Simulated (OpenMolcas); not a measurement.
**M06-HF/def2-TZVPD (RICD fitting) run of C3HN (cyanoacetylene)**

What is the vertical singlet–triplet gap of C3HN (cyanoacetylene) at M06-HF/def2-TZVPD (RICD fitting)? 

Program for the calculation: OpenMolcas 26.06.

12 further runs of the same task are left out: 2 that didn't finish, 10 set aside as unsound or not needed.

**What was measured.**

NIST CCCBDB quotes, for the gas: dipole moment 3.72 D.

The results are compared with them further down.

## 1. The structure to begin with

The species is C3HN (5 atoms), meant as a singlet with charge 0. As SMILES, `C#CC#N`. The coordinates come from a PBE0-D4/def2-TZVP relaxation.

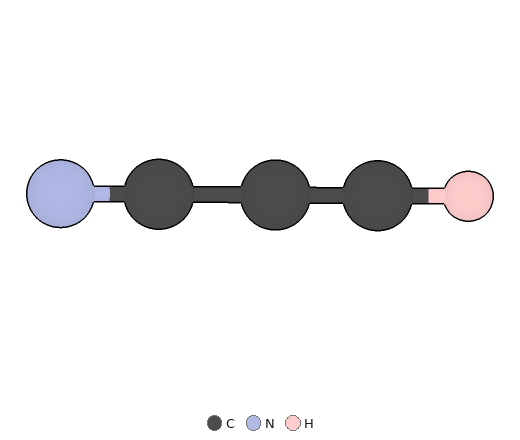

Viewed from a chosen angle; carbon dark grey, nitrogen light blue, hydrogen pink.

## 2. The energy at M06-HF/def2-TZVPD (RICD fitting)

The input, job.input:

```
* C3HN Kohn-Sham DFT

&GATEWAY
  BasLib
  $CurrDir
  Coord
  5
  bohr
  C     -0.26040426     2.36782683     0.28119125
  C     -0.00056692     0.13020213     0.00396842
  C      0.29763186    -2.41998328    -0.31180481
  N      0.55009927    -4.57011366    -0.57750030
  H     -0.49246263     4.35298413     0.52591078
  Basis
  def2-TZVPD
  Group
  NoSym
  RICD

&SEWARD

&SCF
  KSDFT
  M06HF
  Thresholds
  1e-06 0.001 0.001 0.01
  PrOrbitals
  0
```

The basis set def2-TZVPD is read from a file made from the Basis Set Exchange's data (not shown).

Launch:

```console
$ export MOLCAS_MEM=1860
$ pymolcas job.input > job.log
```

The program printed:

```text
--- Start Module: gateway ---
[...]
--- Stop Module: gateway /rc=_RC_ALL_IS_WELL_ ---
--- Start Module: seward ---
[...]
      Basis functions          157
--- Stop Module: seward /rc=_RC_ALL_IS_WELL_ ---
[...]
--- Start Module: scf ---
[...]
       Convergence after  10 Iterations
[...]
::    Total KS-DFT energy                            -169.6018943746
[...]
      Total spin, S                                     0.0000000000
[...]
      Total electronic charge=   26.000000
      Total            charge=   -0.000000
[...]
      Dipole Moment (debye):
      Origin of the operator (angstrom)=    0.0793   -0.6087   -0.0817
                   X= -4.6303E-01               Y=  3.9582E+00               Z=  4.8915E-01           Total=  4.0151E+00
      Quadrupole Moment (debye*angstrom):
[...]
--- Stop Module: scf /rc=_RC_ALL_IS_WELL_ ---
[...]
```

It took 19 s on 1 thread of Arm Neoverse V1, shared host; peak memory 0.12 GiB.

## 3. The triplet at the same level

The input, job.inp:

```
&GATEWAY
  BasLib=$CurrDir
  Coord
  5
  bohr
  C     -0.26040426     2.36782683     0.28119125
  C     -0.00056692     0.13020213     0.00396842
  C      0.29763186    -2.41998328    -0.31180481
  N      0.55009927    -4.57011366    -0.57750030
  H     -0.49246263     4.35298413     0.52591078
  Basis=def2-TZVPD
  Group=NoSym
  RICD

&SEWARD

&SCF
  UHF
  Spin=3
  KSDFT=M06HF
  Thresholds=1e-06 0.001 0.001 0.01
  PrOrbitals=0
```

The basis set def2-TZVPD is read from a file made from the Basis Set Exchange's data (not shown).

Launch:

```console
$ export MOLCAS_MEM=1860
$ pymolcas job.inp > job.log
```

The program printed:

```text
--- Start Module: gateway ---
[...]
--- Stop Module: gateway /rc=_RC_ALL_IS_WELL_ ---
--- Start Module: seward ---
[...]
      Basis functions          157
--- Stop Module: seward /rc=_RC_ALL_IS_WELL_ ---
[...]
--- Start Module: scf ---
[...]
       Convergence after  20 Iterations
[...]
::    Total KS-DFT energy                            -169.4076167474
[...]
      Total spin, S                                     1.0075904201
[...]
      Total electronic charge=   26.000000
      Total            charge=   -0.000000
[...]
      Dipole Moment (debye):
      Origin of the operator (angstrom)=    0.0793   -0.6087   -0.0817
                   X= -4.9352E-01               Y=  4.2171E+00               Z=  5.2112E-01           Total=  4.2777E+00
      Quadrupole Moment (debye*angstrom):
[...]
--- Stop Module: scf /rc=_RC_ALL_IS_WELL_ ---
[...]
```

Run time: 61 s. Hardware: 1 thread of Arm Neoverse V1, shared host; peak memory 0.13 GiB.

## 4. What came out

At M06-HF/def2-TZVPD (RICD fitting):

```
                                        quantity          value
                           singlet: total energy  -169.60189 Eh
                          singlet: dipole moment         4.02 D
                            singlet: HOMO energy      -12.23 eV
                            singlet: LUMO energy        0.13 eV
                          singlet: HOMO–LUMO gap       12.35 eV
                           triplet: total energy  -169.40762 Eh
                          triplet: dipole moment         4.28 D
     triplet: HOMO energy (highest over α and β)       -7.08 eV
      triplet: LUMO energy (lowest over α and β)       -4.14 eV
                                   triplet: ⟨S²⟩          2.023
vertical energy of the triplet above the singlet       5.287 eV
```

**Reading.** This program's gradients are faulty for this kind of reference, so any forces in the log (triplet) can't be trusted; the energy can. At this shape the triplet lies 5.29 eV (122 kcal/mol) above the singlet. At M06-HF/def2-TZVPD: Experiment gives 3.72 D for the dipole moment (NIST CCCBDB), so the computed value is 0.30 D (8 %) too high. Mulliken charges (triplet) run from -0.65 on C2 to +0.42 on C1; in a basis this large or diffuse they mean little.
